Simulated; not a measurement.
# Bi₂Se₃ and Bi₂Te₃: how the bands change down the column

Bi₂Se₃ and Bi₂Te₃ in one structure type (R3̄m), both computed with PBE. They differ in one element alone, Se and Te, which stand in one column of the periodic table. Each panel has its zero at its own valence-band top.

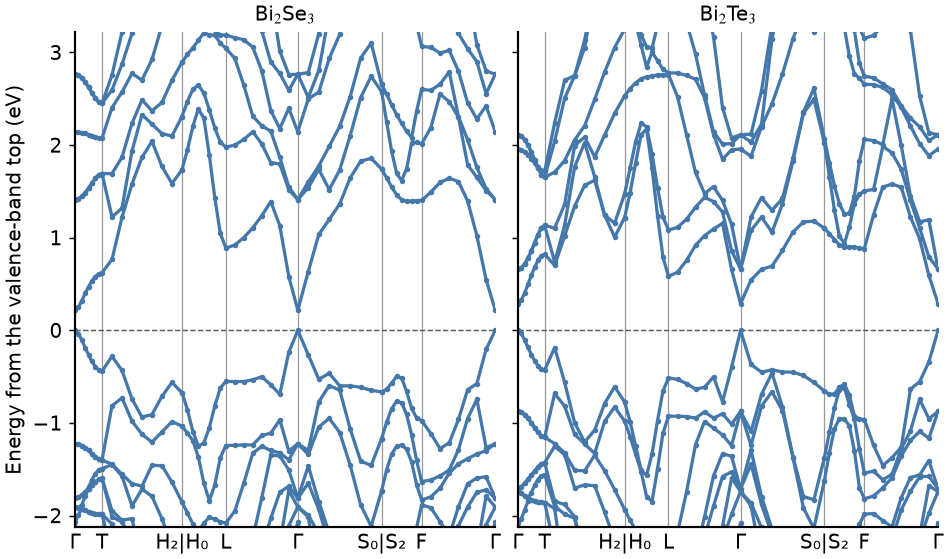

```
compound  a (Å)  gap on the path (eV)    kind  valence top  conduction bottom
  Bi₂Se₃   4.14                  0.22  direct            Γ                  Γ
  Bi₂Te₃   4.39                  0.29  direct            Γ                  Γ
```

From Bi₂Se₃ to Bi₂Te₃ the gap rises, from 0.22 to 0.29 eV. Both gaps are direct on this path. Spin–orbit coupling is left out, which matters most for the heaviest of them.

What the underlying runs cost (PBE, 5 atoms, cutoff 420 eV), on shared hosts:

| run | formula | k-mesh | dense mesh | hardware | wall time |
| --- | --- | --- | --- | --- | --- |
| SCF | Bi2Se3 | 12×12×12 | – | 4 threads of Arm Neoverse V1 | 20 s |
| SCF, dense-mesh levels and bands, from a saved state | Bi2Se3 | 12×12×12 | 12×12×12 | 4 threads of Arm Neoverse V1 | 28 s |
| SCF | Bi2Te3 | 9×9×9 | – | 4 threads of Arm Neoverse V2 | 10 s |
| SCF, dense-mesh levels and bands, from a saved state | Bi2Te3 | 9×9×9 | 12×12×12 | 4 threads of Arm Neoverse V2 | 24 s |
